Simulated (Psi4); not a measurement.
# C2H3F (SMILES C=CF), step by step

Aim: a geometry optimisation (PBE0/cc-pVDZ), then the harmonic vibrations, then a single-point energy (SCS-MP2/aug-cc-pVDZ) of C2H3F. 

The results are computed with Psi4 1.11.

**Measured values to compare with.**

NIST CCCBDB quotes, for the gas: dipole moment 1.43 D.

The runs below are set against these values where they give the same quantity.

**1. The structure to begin with**

C2H3F has 6 atoms, charge 0, and is taken as a singlet. As SMILES, `C=CF`. All atoms were displaced at random from a relaxed shape. The run starts from this shape.

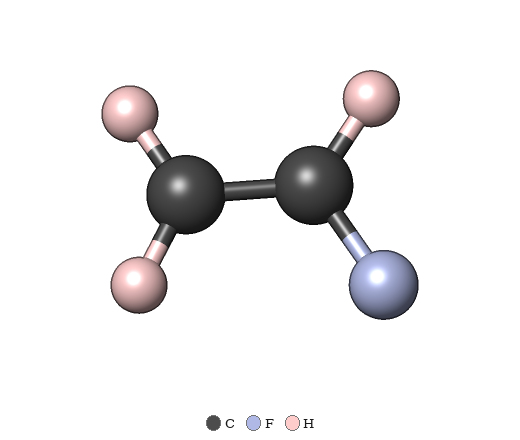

Viewed from a chosen angle; carbon dark grey, fluorine light blue, hydrogen pink.

**2. A geometry optimisation at PBE0/cc-pVDZ (density fitting) (run 1)**

The input, c2h3f.inp:

```
memory 1600 MB

molecule geom {
  0 1
  C     -1.12211937     0.08957869    -0.86324201
  C      0.93710196    -0.04168547     0.63327935
  F      1.79778717    -2.28625681     1.33878214
  H     -2.06139829    -1.65111608    -1.55808486
  H     -1.76473964     1.93100152    -1.48188354
  H      1.94470960     1.54743247     1.56338932
  units au
}

set basis cc-pVDZ
set reference rks
set geom_maxiter 60

optimize("pbe0")
print_variables()
```

On the command line:

```bash
$ psi4 c2h3f.inp c2h3f.out -n 1
```

c2h3f.out:

```text
[...]
  Running in c1 symmetry.
[...]
  Nuclear repulsion =   67.443768044738604
[...]
  Multiplicity = 1
[...]
  Nalpha       = 12
  Nbeta        = 12
[...]
    Number of basis functions: 57
[...]
   @DF-RKS iter   1:  -177.48844728750734   -3.38225e-01   9.13377e-03 ADIIS/DIIS
[...]
   @DF-RKS iter   6:  -177.63880499445060   -4.51905e-12   6.47897e-09 DIIS
[...]
    Orbital Energies [Eh]
    ---------------------
    Doubly Occupied:
       1A    -24.791031     2A    -10.317796     3A    -10.235561
       4A     -1.257254     5A     -0.793295     6A     -0.624248
       7A     -0.542218     8A     -0.495256     9A     -0.473738
      10A     -0.419096    11A     -0.381988    12A     -0.276124
[...]
  @DF-RKS Final Energy:  -177.63880499445060
   => Energetics <=
    Nuclear Repulsion Energy =             67.4723914026769904
    One-Electron Energy =                -376.9880773223459300
    Two-Electron Energy =                 148.7212778571400804
    DFT Exchange-Correlation Energy =     -16.8443969319217182
    Empirical Dispersion Energy =           0.0000000000000000
    VV10 Nonlocal Energy =                  0.0000000000000000
    Total Energy =                       -177.6388049944505951
[...]
  -Total Gradient:
     Atom            X                  Y                   Z
    ------   -----------------  -----------------  -----------------
       1       -0.000002608233    -0.000014165306     0.000005636085
       2        0.000010140351     0.000092635048     0.000002489823
       3        0.000050838572     0.000008697771     0.000040110631
       4        0.000032506682    -0.000003912107     0.000023115276
       5       -0.000009585916    -0.000003664949    -0.000009943469
       6       -0.000000775628     0.000036153958     0.000000482963
[...]
```

Standard output:

```text
Optimizer: Optimization complete!
```

Run time: 19 s. Hardware: 1 thread of Intel Xeon 6975P-C (Granite Rapids), shared host; peak memory 0.45 GiB.

Step by step:

```tsv
step	energy from the first frame kept (eV)	largest force (eV/Å)
0	0.0000	1.5804
1	-0.0606	0.1755
2	-0.0612	0.2035
3	-0.0637	0.0442
4	-0.0638	0.0079
5	-0.0638	0.0048
```

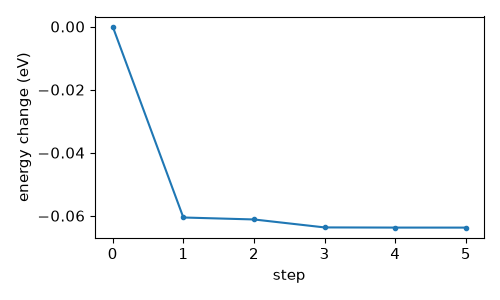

Energy along the run.

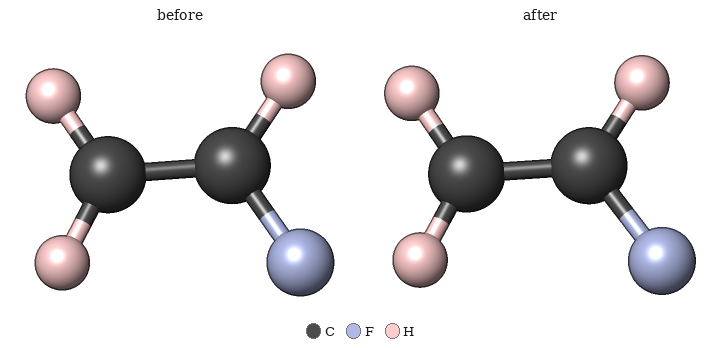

Before and after, at one scale.

After the run. Bond lengths: C1–C2 1.325 Å, C2–F3 1.338 Å, C1–H4 1.091 Å, C1–H5 1.089 Å, C2–H6 1.094 Å. Angles: C1–C2–F3 122.6°, C1–C2–H6 125.3°, F3–C2–H6 112.2°, C2–C1–H4 121.1°, C2–C1–H5 119.4°, H4–C1–H5 119.5°.

**3. The harmonic vibrations at PBE0/cc-pVDZ (density fitting) (run 2)**

The input, calc.inp:

```
memory 1600 mb

molecule molecule1 {
  0 1
  C     -0.581961     0.054249    -0.479454
  C      0.461771    -0.034796     0.331582
  F      0.966714    -1.208435     0.730188
  H     -1.077877    -0.840020    -0.859716
  H     -0.950873     1.036932    -0.771414
  H      1.008801     0.813816     0.751766
}

set basis cc-pVDZ
set t 600.0
set rotational_symmetry_number 1

result = frequencies("pbe0")
```

On the command line:

```bash
$ psi4 -i calc.inp -o calc.out -n 1
```

calc.out:

```text
[...]
  Running in c1 symmetry.
[...]
  Nuclear repulsion =   67.472393305919667
[...]
  Multiplicity = 1
[...]
  Nalpha       = 12
  Nbeta        = 12
[...]
    Number of basis functions: 57
[...]
   @DF-RKS iter   1:  -177.48944052742414   -3.24391e-01   9.19154e-03 ADIIS/DIIS
[...]
   @DF-RKS iter  11:  -177.63880411169967   -3.12639e-13   8.24432e-10 DIIS
[...]
  @DF-RKS Final Energy:  -177.63880411169967
   => Energetics <=
    Nuclear Repulsion Energy =             67.4776963467418796
    One-Electron Energy =                -376.9982269125648031
    Two-Electron Energy =                 148.7264593307757536
    DFT Exchange-Correlation Energy =     -16.8447328766525004
    Empirical Dispersion Energy =           0.0000000000000000
    VV10 Nonlocal Energy =                  0.0000000000000000
    Total Energy =                       -177.6388041116996703
[...]
  -Total Gradient:
     Atom            X                  Y                   Z
    ------   -----------------  -----------------  -----------------
       1       -0.000112247585     0.000286843801    -0.000199826606
       2        0.000245520631     0.000475232036     0.000317879339
       3        0.000008025381    -0.000040745530     0.000032108787
       4        0.000072296479    -0.000038879630     0.000021478117
       5        0.000131516704    -0.000283496282     0.000193812259
       6       -0.000264843644    -0.000283092560    -0.000303847278
[...]
  ==> Harmonic Vibrational Analysis <==
[...]
  Freq [cm^-1]                 479.4878            737.6544            875.3082
[...]
  Freq [cm^-1]                 944.9382            975.2129           1191.5589
[...]
  Freq [cm^-1]                1321.5981           1391.8182           1751.0218
[...]
  Freq [cm^-1]                3194.7553           3225.3327           3308.9444
[...]
```

Standard output:

```text
Warning: used thermodynamics relations inappropriate for low-frequency modes: ['479.4878']
```

Run time: 1.7 min. Hardware: 1 thread of Intel Xeon 6975P-C (Granite Rapids), shared host; peak memory 0.44 GiB.

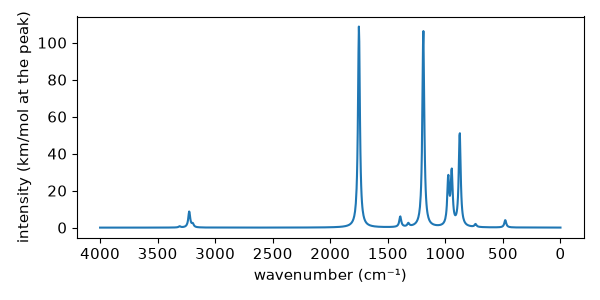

Harmonic infrared spectrum, unscaled, lines broadened by 10 cm⁻¹.

**4. A single-point energy at SCS-MP2/aug-cc-pVDZ (density fitting) (run 3)**

The input, job.inp:

```
memory 1.6 GB

molecule system {
  C
  C 1 R2
  F 2 R3 1 A3
  H 1 R4 2 A4 3 D4
  H 1 R5 4 A5 2 D5
  H 2 R6 1 A6 5 D6

  R2 = 1.324796
  R3 = 1.338388
  A3 = 122.58181
  R4 = 1.090985
  A4 = 121.09151
  D4 = -0.0037
  R5 = 1.089496
  A5 = 119.47262
  D5 = 179.99406
  R6 = 1.09359
  A6 = 125.25067
  D6 = 0.00488
}

set basis aug-cc-pVDZ
set reference rhf
set freeze_core true

e_tot = energy("scs-mp2")
```

On the command line:

```bash
$ psi4 job.inp job.out -n 1
```

job.out:

```text
[...]
  Running in c1 symmetry.
[...]
  Nuclear repulsion =   67.472400996615150
[...]
  Multiplicity = 1
[...]
  Nalpha       = 12
  Nbeta        = 12
[...]
    Number of basis functions: 96
[...]
   @RHF iter   1:  -176.83231927029925   -7.13999e-01   3.77114e-03 ADIIS/DIIS
[...]
   @RHF iter  12:  -176.90772954179366   -2.75691e-12   2.39531e-09 DIIS
[...]
  @RHF Final Energy:  -176.90772954179366
   => Energetics <=
    Nuclear Repulsion Energy =             67.4724009966151499
    One-Electron Energy =                -376.5993909163557305
    Two-Electron Energy =                 132.2192603779469380
    Total Energy =                       -176.9077295417936568
[...]
 Multipole Moments:
 ------------------------------------------------------------------------------------
     Multipole            Electronic (a.u.)      Nuclear  (a.u.)        Total (a.u.)
 ------------------------------------------------------------------------------------
 L = 1.  Multiply by 2.5417464519 to convert [e a0] to [Debye]
 Dipole X            :         -0.0000320            0.0000504            0.0000184
 Dipole Y            :         -2.2123162            2.7477646            0.5354484
 Dipole Z            :          3.0726254           -3.3850869           -0.3124615
 Magnitude           :                                                    0.6199494
[...]
	SCS-MP2 Total Energy (a.u.)        :  -177.37875154104677
	SOS-MP2 Total Energy (a.u.)        :  -177.37446570959318
	SCSN-MP2 Total Energy (a.u.)       :  -177.11992542155966
[...]
	SOS-PI-MP2 Total Energy (a.u.)     :  -177.41036849173162
[...]
	MP2 Total Energy (a.u.)            :  -177.38732320395405
[...]
```

Run time: 5.4 s. Hardware: 1 thread of Intel Xeon 6975P-C (Granite Rapids), shared host; peak memory 0.54 GiB.

**5. What came out**

| quantity | value |
| --- | --- |
| run 1, PBE0/cc-pVDZ: total energy at the end | -177.63880 Eh |
| run 1, PBE0/cc-pVDZ: dipole moment | 1.23 D |
| run 1, PBE0/cc-pVDZ: HOMO energy | -7.51 eV |
| run 1, PBE0/cc-pVDZ: LUMO energy | 0.58 eV |
| run 1, PBE0/cc-pVDZ: HOMO–LUMO gap | 8.10 eV |
| run 2, PBE0/cc-pVDZ: lowest harmonic wavenumber | 479 cm⁻¹ |
| run 2, PBE0/cc-pVDZ: highest harmonic wavenumber | 3309 cm⁻¹ |
| run 2, PBE0/cc-pVDZ: zero-point energy | 116.0 kJ/mol |
| run 2, PBE0/cc-pVDZ: ideal-gas entropy at 600 K (symmetry number 1 as used) | 70.9 cal/(mol K) |
| run 3, SCS-MP2/aug-cc-pVDZ: total energy | -177.37875 Eh |
| run 3, SCS-MP2/aug-cc-pVDZ: HOMO energy (Hartree–Fock orbitals) | -10.46 eV |
| run 3, SCS-MP2/aug-cc-pVDZ: LUMO energy (Hartree–Fock orbitals) | 1.02 eV |
| run 3, SCS-MP2/aug-cc-pVDZ: HOMO–LUMO gap (Hartree–Fock orbitals) | 11.48 eV |
| run 3, SCS-MP2/aug-cc-pVDZ: correlation energy (3 core orbitals frozen) | -471.0 mEh |

**Reading.** The optimisation (run 1, PBE0/cc-pVDZ) took 6 steps and changed the energy by -0.064 eV. All 12 modes (run 2, PBE0/cc-pVDZ) are real, so the shape is a minimum at this level. At PBE0/cc-pVDZ: Experiment gives 1.43 D for the dipole moment (NIST CCCBDB), so the computed value is 0.20 D (14 %) too low.
